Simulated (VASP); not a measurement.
# Bands of Au along high-symmetry lines

Gold (Au) in the cubic space group Fm3̄m, a = 4.100 Å. The bands below were computed with PBE and spin–orbit coupling in VASP (9 × 9 × 9 k-points). Zero is the Fermi level.

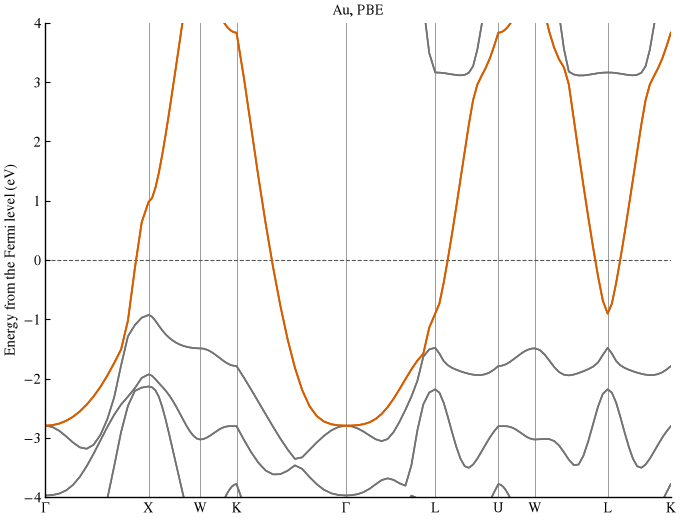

One band crosses the Fermi level on these lines, each for both spins, so there is no gap. It runs from −2.80 eV at Γ to 4.76 eV between W and X (about 13 % of the way from W).

Measured cost: 46 s on 2 MPI ranks of AMD EPYC 7R43 (Zen 3), shared host (VASP, SCF and bands, PBE+D3(BJ), spin-orbit, Au, 1 atom, k-mesh 9×9×9, cutoff 400 eV).
